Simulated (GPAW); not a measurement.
# Dielectric function and optical constants of MgTe

Wanted: where MgTe starts to absorb, how strongly, and its refractive index.

Main program and level: GPAW 26.7.0; DFT, PBE, plane-wave PAW (GPAW data sets), scalar-relativistic, RPA, optical limit.

### Step 1. Set-up

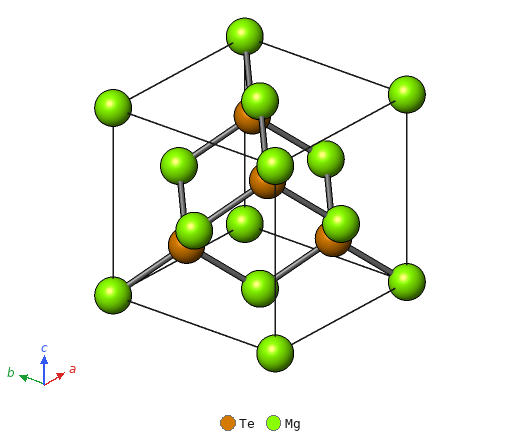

Start, viewed from a free direction; tellurium orange, magnesium green. This picture shows the conventional cell, with its axes. Bonds to atoms that aren't drawn are left out. Some periodic images of atoms are drawn too.

### Step 2. Ground state

First the ground state: is it a metal or has it a gap?

This step: DFT, PBE, plane-wave PAW (GPAW data sets), scalar-relativistic, ground state (GPAW 26.7.0).

Input file gs.py:

```python
from ase import Atoms
from ase.dft.bandgap import bandgap
from gpaw import GPAW, PW, FermiDirac

atoms = Atoms(['Te', 'Mg'],
              cell=[[0.000000000000, 3.231998823900, 3.231998823900],
                    [3.231998823900, 0.000000000000, 3.231998823900],
                    [3.231998823900, 3.231998823900, 0.000000000000]],
              scaled_positions=[[0.250000000000, 0.250000000000, 0.250000000000],
                                [0.000000000000, 0.000000000000, 0.000000000000]],
              pbc=[True, True, True])
atoms.calc = GPAW(mode=PW(500), xc='PBE', kpts={'size': (6, 6, 6), 'gamma': True},
                  occupations=FermiDirac(0.05), maxiter=150, txt='gs.txt')
print('energy (eV)', atoms.get_potential_energy())
print('Fermi level (eV)', atoms.calc.get_fermi_level())
print('valence electrons', atoms.calc.get_number_of_electrons())
print('gap (eV)', bandgap(atoms.calc, output=None)[0])
print('direct gap (eV)', bandgap(atoms.calc, direct=True, output=None)[0])
atoms.calc.write('gs.gpw')
```

Command:

```sh
OMP_NUM_THREADS=1 python gs.py
```

Numbers of over 12 decimals in the logs are rounded to 6 here.

The program printed:

```text
__  _  _
 | _ |_)|_||  |
 |__||  | ||/\| - 26.7.0

Versions:
  Python: 3.12.14
  ASE:    3.29.0
  Numpy:  2.5.5
  Scipy:  1.18.1
  Libxc:  7.0.0

Input parameters:
  mode=PW(ecut=500.0),
  kpts=MonkhorstPack(size=(6, 6, 6), gamma=True),
  maxiter=150,
  occupations=Occupations(name='fermi-dirac', width=0.05, fixmagmom=False),
  xc=XC(name='PBE')

Diagonalizing LCAO Hamiltonian
Converting LCAO to pw mode

            Te

       Mg

Atoms  # Å, Bohr magnetons
|   | symbol |        x |        y |        z |    initial magnetic moments |
| 0 |     Te | 1.615999 | 1.615999 | 1.615999 | ( 0.0000,  0.0000,  0.0000) |
| 1 |     Mg | 0.000000 | 0.000000 | 0.000000 | ( 0.0000,  0.0000,  0.0000) |

Unit cell  # Å
| periodic |        x |        y |        z |  lengths |    angles |
|      yes | 0.000000 | 3.231999 | 3.231999 | 4.570737 | 60.000000 |
|      yes | 3.231999 | 0.000000 | 3.231999 | 4.570737 | 60.000000 |
|      yes | 3.231999 | 3.231999 | 0.000000 | 4.570737 | 60.000000 |

Number of symmetries: 24
Symmetry operations  # r_c * U_cc + t_c -> r_c
|    | kind |            matrix            |
|  0 |  E   |  1, 0, 0,  0, 1, 0,  0, 0, 1 |
|  1 |  σ   |  1, 0, 0,  0, 0, 1,  0, 1, 0 |
|  2 |  σ   |  1, 0,-1,  0, 1,-1,  0, 0,-1 |
|  3 |  C3  |  1, 0,-1,  0, 0,-1,  0, 1,-1 |
|  4 |  C3  |  1,-1, 0,  0,-1, 1,  0,-1, 0 |
|  5 |  σ   |  1,-1, 0,  0,-1, 0,  0,-1, 1 |
|  6 |  σ   |  0, 1, 0,  1, 0, 0,  0, 0, 1 |
|  7 |  C3  |  0, 1, 0,  0, 0, 1,  1, 0, 0 |
|  8 |  C2  |  0, 1,-1,  1, 0,-1,  0, 0,-1 |
|  9 |  S4  |  0, 1,-1,  0, 0,-1,  1, 0,-1 |
| 10 |  C3  |  0, 0, 1,  1, 0, 0,  0, 1, 0 |
| 11 |  σ   |  0, 0, 1,  0, 1, 0,  1, 0, 0 |
| 12 |  S4  |  0, 0,-1,  1, 0,-1,  0, 1,-1 |
| 13 |  C3  |  0, 0,-1,  0, 1,-1,  1, 0,-1 |
| 14 |  S4  |  0,-1, 1,  1,-1, 0,  0,-1, 0 |
| 15 |  C2  |  0,-1, 1,  0,-1, 0,  1,-1, 0 |
| 16 |  C3  |  0,-1, 0,  1,-1, 0,  0,-1, 1 |
| 17 |  S4  |  0,-1, 0,  0,-1, 1,  1,-1, 0 |
| 18 |  S4  | -1, 1, 0, -1, 0, 1, -1, 0, 0 |
| 19 |  C3  | -1, 1, 0, -1, 0, 0, -1, 0, 1 |
| 20 |  C3  | -1, 0, 1, -1, 1, 0, -1, 0, 0 |
| 21 |  S4  | -1, 0, 1, -1, 0, 0, -1, 1, 0 |
| 22 |  σ   | -1, 0, 0, -1, 1, 0, -1, 0, 1 |
| 23 |  C2  | -1, 0, 0, -1, 0, 1, -1, 1, 0 |

BZ-sampling:
  Number of BZ points: 216
  Number of IBZ points: 16

  Monkhorst-Pack size: [6, 6, 6]
  Monkhorst-Pack shift: [0.083333, 0.083333, 0.083333]

K-points  # in reciprocal-cell coordinates
|     |                                coordinates |     weight |
|   0 | (  0.00000000,   0.00000000,   0.00000000) | 0.00462963 |
|   1 | (  0.16666667,   0.16666667,   0.00000000) | 0.02777778 |
|   2 | (  0.16666667,   0.16666667,   0.16666667) | 0.03703704 |
|   3 | (  0.33333333,   0.16666667,   0.16666667) | 0.05555556 |
|   4 | (  0.33333333,   0.33333333,  -0.33333333) | 0.05555556 |
|   5 | (  0.33333333,   0.33333333,   0.00000000) | 0.02777778 |
|   6 | (  0.33333333,   0.33333333,   0.16666667) | 0.11111111 |
|   7 | (  0.33333333,   0.33333333,   0.33333333) | 0.03703704 |
|   8 | (  0.50000000,   0.33333333,  -0.33333333) | 0.11111111 |
|   9 | (  0.50000000,   0.33333333,  -0.16666667) | 0.05555556 |
| ... |                                            |            |
|  15 | (  0.50000000,   0.50000000,   0.50000000) | 0.01851852 |

Plane wave coefficients: 1736
Cutoff: 500.0 eV

Spin-components: 1 (collinear spins)
Bands:           12
Projectors:      10
Spin-degeneracy: 2
Datatype:        complex128

Parallelization:
  kpt:    1
  domain: 1
  band:   1

Density:
  Valence electrons: 16.0
  Components: 1
  Grid points: [24 24 24]
  Charge: 0.0  # |e|

Potential:
  Grid points: [24 24 24]

species:
  Te:
    name:    Tellurium
    id:
    Z:       52.0
    valence: 6
    core:    46
    charge:  0.0  # [|e|]
    compensation charges:
      type: gauss
      rc: 0.36  # [Å]
      lmax: 2
    cutoffs:
      filter: 2.09  # [Å]
      core: 3.17  # [Å]
    projectors
    | kind |    occ | energy [eV] | rcut [Å] |
    |   5s |  2.000 |     -15.089 |    1.180 |
    |   5p |  4.000 |      -5.955 |    1.196 |
    |    s |        |      12.123 |    1.180 |
    |    p |        |      21.256 |    1.196 |
    |    d |        |       0.000 |    1.238 |

    Using partial waves for Te as LCAO basis

  Mg:
    name:    Magnesium
    id:
    Z:       12.0
    valence: 10
    core:    2
    charge:  0.0  # [|e|]
    compensation charges:
      type: gauss
      rc: 0.33  # [Å]
      lmax: 2
    cutoffs:
      filter: 1.86  # [Å]
      core: 0.54  # [Å]
    projectors
    | kind |    occ | energy [eV] | rcut [Å] |
    |   2s |  2.000 |     -79.840 |    1.090 |
    |   3s |  2.000 |      -4.705 |    1.090 |
    |   2p |  6.000 |     -46.613 |    1.085 |
    |   3p |  0.000 |      -1.330 |    1.085 |
    |    d |        |       0.000 |    1.037 |

    Using partial waves for Mg as LCAO basis

Reference energy: -190240.328323  # eV

eigensolver:
  PPCG
  Converge bands: occupied
  niter=2

density mixing:
  MSR1-Mixer
  Pratt-step length: 0.05
  Maximum mixing coefficient: 0.75
  Old densities: 10
  SVD Regularization: 0.005
  Good broyden scale: 1.0
  Trust region scale: 1.0
  Backstep threshold: 4.0
  History deletion threshold: 6.0
  Fourier metric: weight=20.0, sigma=0.015

occupation numbers:
  Fermi-Dirac:
    width: 0.0500  # eV

poisson solver:
  ecut: 4000.0  # eV

xc functional:
  name: PBE with 2 nearest neighbor stencil

convergence criteria:
- Maximum [total energy] change in last 3 cyles: 0.0005 eV / valence electron
- Maximum integral of absolute [dens]ity change: 0.0001 electrons / valence electron
- Maximum integral of absolute [eigenst]ate change: 4e-08 eV^2 / valence electron
maximum number of iterations: 150

SCF iterations
|iter     |      energy | eigst |  dens |
|iter:   1||   -6.698229 | +0.15 |       |
|iter:   2||   -6.673338 | -1.85 | -1.18 |
|iter:   3||   -6.566120 | -1.50 | -1.21 |
|iter:   4||   -6.572362 | -2.88 | -1.78 |
|iter:   5||   -6.573501c| -3.42 | -2.27 |
|iter:   6||   -6.573530c| -4.83 | -3.18 |
|iter:   7||   -6.573533c| -5.64 | -3.71 |
|iter:   8||   -6.573533c| -6.66 | -4.69c|
|iter:   9||   -6.573533c| -7.58c| -5.03c|

Converged in 9 steps
SCF loop duration: 4.450 s (0.494 s/step)
Energy contributions relative to reference atoms: (reference = -190240.328323)

Energy contributions:
  Kinetic:          10.771210
  Coulomb:         -10.029159
  Zero:              0.180667
  External:          0.000000
  Xc:               -7.496252
  Entropy:          -0.000000
  Spinorbit:         0.000000
  ----------------------------
  Free energy:      -6.573533
  Extrapolated:     -6.573533

dipole moment: (-13.662846, -13.662846, -13.662846)  # |e|*Ang

Fermi level: 3.045
Eigenvalues  # (at kpt = [0.000, 0.000, 0.000])
| band index |      eig [eV] | occ [0-2] |
|          0 |       -73.129 |     2.000 |
|          1 |       -39.906 |     2.000 |
|          2 |       -39.906 |     2.000 |
|          3 |       -39.906 |     2.000 |
|          4 |        -8.088 |     2.000 |
|          5 |         2.066 |     2.000 |
|          6 |         2.066 |     2.000 |
|          7 |         2.066 |     2.000 |
|          8 |         4.498 |     0.000 |
|          9 |         7.540 |     0.000 |
|         10 |         7.540 |     0.000 |
|         11 |         7.540 |     0.000 |

Gap: 2.432 eV
Transition (v -> c):
  (s=0, k=0, n=7, [0.00, 0.00, 0.00]) -> (s=0, k=0, n=8, [0.00, 0.00, 0.00])
No difference between direct/indirect transitions

--- standard output ---
energy (eV) -6.573533
Fermi level (eV) 3.045034
valence electrons 16.0
gap (eV) 2.431784
direct gap (eV) 2.431784
```

It took 5.6 s on 1 thread of Arm Neoverse V2, shared host; peak memory 0.14 GiB.

Read-outs, printed or worked out from the files:

```
energy                 : -6.574 eV
Fermi energy           : 3.045 eV
gap on the k-mesh      : 2.432 eV
direct gap on the mesh : 2.432 eV
electrons              : 16
```

There is a gap, 2.43 eV on this mesh (points off the mesh can give less), so no carriers' term is needed.

### Step 3. Bands for the response

At the fixed density, many empty bands are solved on the mesh of the response, since the spectrum sums over them.

This step: DFT, PBE, plane-wave PAW (GPAW data sets), scalar-relativistic, bands at fixed density (GPAW 26.7.0).

Input file nscf.py:

```python
from ase.dft.bandgap import bandgap
from gpaw import GPAW, FermiDirac

calc = GPAW('gs.gpw').fixed_density(kpts={'size': (9, 9, 9), 'gamma': True}, nbands=47, convergence={'bands': 41},
                                    occupations=FermiDirac(0.001), txt='nscf.txt')
print('gap (eV)', bandgap(calc, output=None)[0])
print('direct gap (eV)', bandgap(calc, direct=True, output=None)[0])
print('top band over the Fermi level (eV)', min(calc.get_eigenvalues(kpt=k)[40] for k in range(len(calc.get_ibz_k_points()))) - calc.get_fermi_level())
calc.write('full.gpw', mode='all')
```

Command:

```sh
OMP_NUM_THREADS=1 python nscf.py
```

The program printed:

```text
Diagonalizing LCAO Hamiltonian
Converting LCAO to pw mode
convergence criteria:
- Maximum integral of absolute [eigenst]ate change: 4e-08 eV^2 / valence electron
maximum number of iterations: 150

SCF iterations
|iter     |      energy | eigst |  dens |
|iter:   1||             | +3.80 |       |
|iter:   2||             | +2.49 |       |
|iter:   3||             | +1.64 |       |
|iter:   4||             | +0.79 |       |
|iter:   5||             | +0.04 |       |
|iter:   6||             | -0.76 |       |
|iter:   7||             | -1.59 |       |
|iter:   8||             | -2.44 |       |
|iter:   9||             | -3.30 |       |
|iter:  10||             | -4.11 |       |
|iter:  11||             | -4.88 |       |
|iter:  12||             | -5.53 |       |
|iter:  13||             | -6.17 |       |
|iter:  14||             | -6.67 |       |
|iter:  15||             | -7.18 |       |
|iter:  16||             | -7.64c|       |
SCF steps: 16
  __  _  _
 | _ |_)|_||  |
 |__||  | ||/\| - 26.7.0

Versions:
  Python: 3.12.14
  ASE:    3.29.0
  Numpy:  2.5.5
  Scipy:  1.18.1
  Libxc:  7.0.0

Input parameters:
  mode=PW(ecut=500.0),
  convergence={'bands': 41},
  gpts=array([24, 24, 24]),
  kpts=MonkhorstPack(size=(9, 9, 9), gamma=True),
  maxiter=150,
  nbands=47,
  occupations=Occupations(name='fermi-dirac', width=0.001, fixmagmom=False),
  parallel={},
  xc=XC(name='PBE')

--- standard output ---
gap (eV) 2.431784
direct gap (eV) 2.431784
top band over the Fermi level (eV) 29.291982
```

It took 60 s on 1 thread; peak memory 0.2 GiB.

### Step 4. Dielectric function, RPA

Local fields let the induced charge screen the field inside the cell, which as a rule lowers ε, most along directions where the density is uneven.

This step: DFT, PBE, plane-wave PAW (GPAW data sets), scalar-relativistic, RPA, optical limit (GPAW 26.7.0).

Input file df.py:

```python
from gpaw.response.df import DielectricFunction

df = DielectricFunction('full.gpw', frequencies={'type': 'nonlinear', 'domega0': 0.03, 'omega2': 8},
                        ecut=60,
                        eta=0.1,
                        nbands=41,
                        txt='df.txt')
for direction in ['x']:
    df.get_dielectric_function(xc='RPA', direction=direction, filename=f'df_{direction}.csv')
```

Command:

```sh
OMP_NUM_THREADS=1 python df.py
```

The program printed:

```text
Using integrator: PointIntegrator
NonLinearFrequencyDescriptor(from 0.000 to 109.149 eV, 548 points)
Nonperiodic BCs:  [False False False]
Using integrator: PointIntegrator
NonLinearFrequencyDescriptor(from 0.000 to 109.149 eV, 548 points)
Nonperiodic BCs:  [False False False]

Calculating chi0 body with:
    Ground state adapter containing:
    Number of spins: 1
    Number of kpoints: 729
    Number of irreducible kpoints: 35
    Number of completely occupied states: 8
    Number of partially occupied states: 8

    Linear response parametrization:
    q_c: [0.0, 0.0, 0.0]
    Number of frequency points: 548
    Planewave cutoff: 60.0
    Number of bands: 41
    Number of planewaves: 65
    Broadening (eta): 0.1

Integrating chi0 body.

Symmetries of q_c:
    Direct symmetries (Uq -> q): 24
    Indirect symmetries (TUq -> q): 24
In total 48 allowed symmetries.

35 groups of equivalent kpoints. 95.198903% reduction.

Integral kind: spectral function

Calculating chi0 optical extensions with:
    Ground state adapter containing:
    Number of spins: 1
    Number of kpoints: 729
    Number of irreducible kpoints: 35
    Number of completely occupied states: 8
    Number of partially occupied states: 8

    Linear response parametrization:
    Number of frequency points: 548
    Planewave cutoff: 60.0
    Number of bands: 41
    Number of planewaves: 65
    Broadening (eta): 0.1
Integrating chi0 head and wings.

Symmetries of q_c:
    Direct symmetries (Uq -> q): 24
    Indirect symmetries (TUq -> q): 24
In total 48 allowed symmetries.

35 groups of equivalent kpoints. 95.198903% reduction.

Integral kind: spectral function wings
```

The job ended after 7.3 s (1 thread; peak memory 0.31 GiB).

This step gave:

- electronic dielectric constant ε∞, mean over x, y and z (by symmetry where fewer were run): 4.936
- main peak of Im epsilon, first axis: 4.689 eV
- centre of weight of the strongest loss peak in the window: 12.89 eV

Some rows of df_x.csv (energy; Re and Im without local fields; Re and Im with them):

```text
0.000000, 5.942292, -0.000000, 4.936279, 0.000000
0.555532, 6.008763, 0.024415, 4.987000, 0.018638
1.143969, 6.241726, 0.056906, 5.165121, 0.043598
1.768324, 6.758443, 0.117569, 5.563474, 0.091502
2.431988, 7.724321, 0.789988, 6.287488, 0.709660
3.138794, 8.834967, 1.669116, 6.919498, 1.414030
3.893091, 12.105748, 4.138887, 8.881552, 2.955525
4.699832, 3.040260, 14.956120, 3.967703, 11.122537
5.564682, 0.124769, 9.058141, 0.650496, 6.365732
6.494155, -2.708919, 6.445151, -0.399899, 4.835590
7.495775, -2.387210, 2.961737, -1.363968, 2.942779
8.578281, -1.914924, 1.729542, -1.249371, 2.088120
9.751884, -1.203724, 0.943953, -0.862854, 1.285014
11.028587, -0.660257, 0.522326, -0.539110, 0.722225
12.422601, -0.086525, 0.405662, 0.016493, 0.398595
13.950874, 0.091773, 0.427836, 0.296104, 0.365081
15.633783, 0.236067, 0.300072, 0.437932, 0.327267
17.496047, 0.339732, 0.182225, 0.510660, 0.297910
19.567954, 0.484465, 0.152938, 0.637514, 0.223857
```

The Im ε, E ∥ x has structure finer than the step of the table below, so its rows give means over 1 eV, whole bins alone (the curve runs from 0 to 21.9 eV). Peaks (eV: height): 3.7: 5.06, 4.7: 11.1, 6.7: 5.69.

Values under the direct gap are tails of Lorentzian lines. Table of Im ε, E ∥ x by photon energy; means over each step:

| photon energy (eV) | Im ε, E ∥ x |
| --- | --- |
| 1 | 0.0381 |
| 2 | 0.222 |
| 3 | 1.14 |
| 4 | 5.85 |
| 5 | 8.48 |
| 6 | 5.34 |
| 7 | 4.27 |
| 8 | 2.69 |
| 9 | 1.80 |
| 10 | 1.19 |
| 11 | 0.731 |
| 12 | 0.475 |
| 13 | 0.435 |
| 14 | 0.349 |
| 15 | 0.381 |
| 16 | 0.348 |
| 17 | 0.269 |
| 18 | 0.277 |
| 19 | 0.223 |
| 20 | 0.262 |
| 21 | 0.254 |

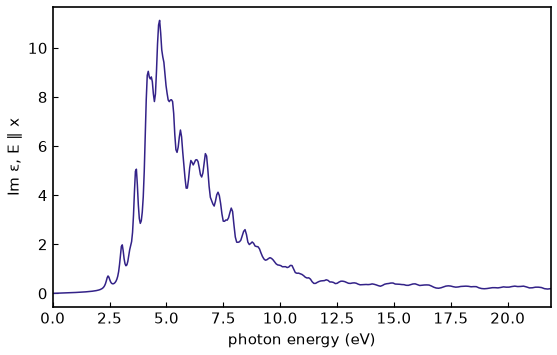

Im ε, E ∥ x, plotted against photon energy.

Re ε, E ∥ x against photon energy:

| photon energy (eV) | Re ε, E ∥ x |
| --- | --- |
| 0 | 4.94 |
| 2 | 5.81 |
| 4 | 10.6 |
| 6 | 0.949 |
| 8 | -1.80 |
| 10 | -0.699 |
| 12 | -0.0549 |
| 14 | 0.295 |
| 16 | 0.399 |
| 18 | 0.559 |
| 20 | 0.647 |

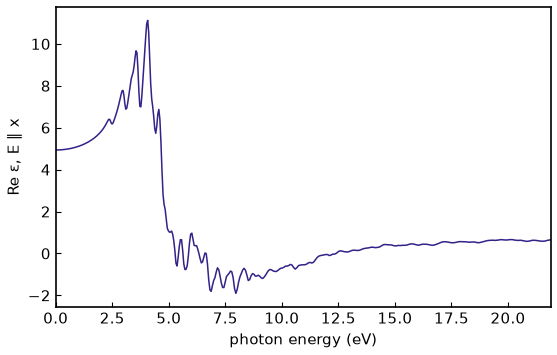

Re ε, E ∥ x, plotted against photon energy.

Refractive index n and extinction k against photon energy:

| photon energy (eV) | n | k |
| --- | --- | --- |
| 0 | 2.22 | 0 |
| 2 | 2.41 | 0.0271 |
| 4 | 3.33 | 0.661 |
| 6 | 1.73 | 1.43 |
| 8 | 0.802 | 1.56 |
| 10 | 0.564 | 1.01 |
| 12 | 0.496 | 0.548 |
| 14 | 0.622 | 0.303 |
| 16 | 0.685 | 0.266 |
| 18 | 0.770 | 0.185 |
| 20 | 0.819 | 0.155 |

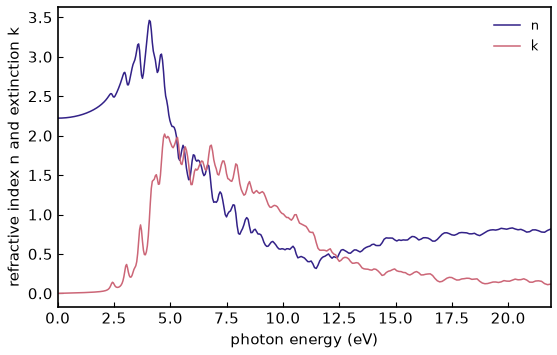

Refractive index n and extinction k, plotted against photon energy.

The Im ε, E ∥ x has structure finer than the step of the table below, so its rows give means over 1 eV, whole bins alone (the curve runs from 0 to 21.9 eV). Peaks (eV: height): without local fields 3.6: 6.41, 4.7: 15.5, 6.0: 8.70; with local fields 3.7: 5.06, 4.7: 11.1, 6.7: 5.69.

Values under the direct gap are tails of Lorentzian lines. Im ε, E ∥ x against photon energy; means over each step:

| photon energy (eV) | without local fields | with local fields |
| --- | --- | --- |
| 1 | 0.0497 | 0.0381 |
| 2 | 0.262 | 0.222 |
| 3 | 1.40 | 1.14 |
| 4 | 8.17 | 5.85 |
| 5 | 11.5 | 8.48 |
| 6 | 7.81 | 5.34 |
| 7 | 4.54 | 4.27 |
| 8 | 2.54 | 2.69 |
| 9 | 1.46 | 1.80 |
| 10 | 0.925 | 1.19 |
| 11 | 0.542 | 0.731 |
| 12 | 0.460 | 0.475 |
| 13 | 0.444 | 0.435 |
| 14 | 0.397 | 0.349 |
| 15 | 0.353 | 0.381 |
| 16 | 0.268 | 0.348 |
| 17 | 0.208 | 0.269 |
| 18 | 0.177 | 0.277 |
| 19 | 0.143 | 0.223 |
| 20 | 0.133 | 0.262 |
| 21 | 0.0922 | 0.254 |

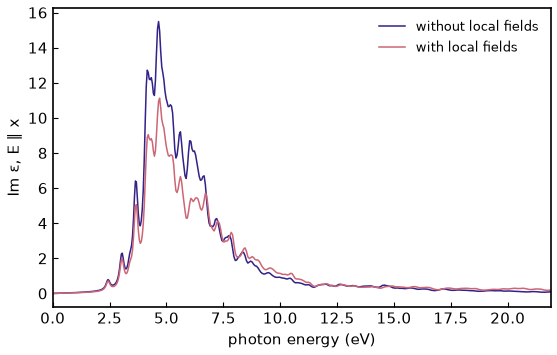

Im ε, E ∥ x, plotted against photon energy.

The reflectivity at normal incidence, E ∥ x has structure finer than the step of the table below, so its rows give means over 1 eV, whole bins alone (the curve runs from 0 to 21.9 eV). Peaks (eV: height): 4.7: 39.0, 5.7: 36.6, 6.9: 40.7, 7.4: 39.7, 8.0: 43.7, 9.2: 40.3, 11.4: 42.9.

The reflectivity at normal incidence, E ∥ x by photon energy; means over each step:

| photon energy (eV) | reflectivity at normal incidence, E ∥ x (%) |
| --- | --- |
| 1 | 15.0 |
| 2 | 17.3 |
| 3 | 21.7 |
| 4 | 30.1 |
| 5 | 36.5 |
| 6 | 31.6 |
| 7 | 35.7 |
| 8 | 35.3 |
| 9 | 36.7 |
| 10 | 34.2 |
| 11 | 38.1 |
| 12 | 24.6 |
| 13 | 15.2 |
| 14 | 9.12 |
| 15 | 6.07 |
| 16 | 5.18 |
| 17 | 3.94 |
| 18 | 2.94 |
| 19 | 2.31 |
| 20 | 1.77 |
| 21 | 2.11 |

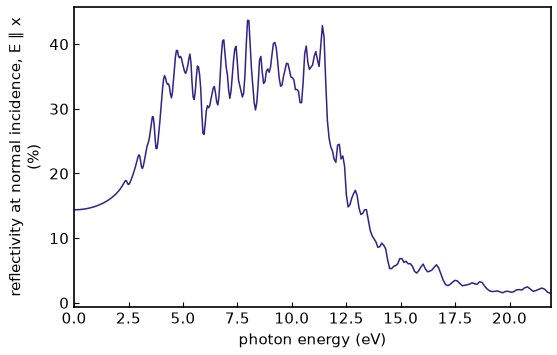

Reflectivity at normal incidence, E ∥ x against photon energy.

From ε follow the optical constants at some laser and lamp lines:

| wavelength (nm) | n | k | R (%) | 1/α |
| --- | --- | --- | --- | --- |
| 1064 | 2.27 | 0.010 | 15.2 | 8.6 µm |
| 800 | 2.32 | 0.015 | 15.8 | 4.2 µm |
| 405 | 2.69 | 0.363 | 21.8 | 89 nm |
| 365 | 2.94 | 0.311 | 24.7 | 94 nm |
| 308 | 3.39 | 0.741 | 31.6 | 33 nm |
| 248 | 2.18 | 1.918 | 36.8 | 10 nm |
| 193 | 1.55 | 1.675 | 33.4 | 9.2 nm |

Below the direct gap, k and the depth come from the tails of the Lorentzian lines, not from transitions.

Rows near the edge hang on the gap, which this functional as a rule makes too small, and phonon-assisted absorption is left out.

### Step 5. What came out

| Item | Value |
| --- | --- |
| electronic dielectric constant ε∞, mean over x, y and z (by symmetry where fewer were run) (RPA) | 4.94 |
| main peak of Im epsilon, first axis | 4.69 eV |
| centre of weight of the strongest loss peak in the window, first axis | 12.9 eV |

At this level (PBE, RPA) MgTe has ε∞ = 4.94 and n = 2.25 at 1550 nm, and Im ε peaks at 4.7 eV. On the mesh the gap is 2.43 eV and the least direct gap 2.43 eV. Local fields change the static value along x from 5.94 to 4.94 (-17 %). Distinct maxima of Im ε, read by a parabola through the highest points, lie at 4.20 eV (9.0), 4.69 eV (11), 5.62 eV (6.7) and 6.73 eV (5.7). Excitons and phonon-assisted transitions are missing; PBE gaps are as a rule too small, which pulls the onset down and ε∞ up. Spin-orbit coupling is left out although heavy atoms are present. The sum runs over mesh points, so small or evenly spaced maxima can still be ripples of the mesh. Besides steps told in other documents, this task had 1 run with a known fault of program or setting; those not told in a step above aren't shown.

[Machine, clock and banner lines and Python warnings are left out of the logs.]

[Logs are printed without paths, hosts, clocks, repeated set-up lines and the standing remarks that a program may print on its own settings, such as how far it seeks lower states.]

[Hosts, paths, dates, database ids (printed as entryN), source tags and the programs' standing remarks are cut or masked in the printed files.]
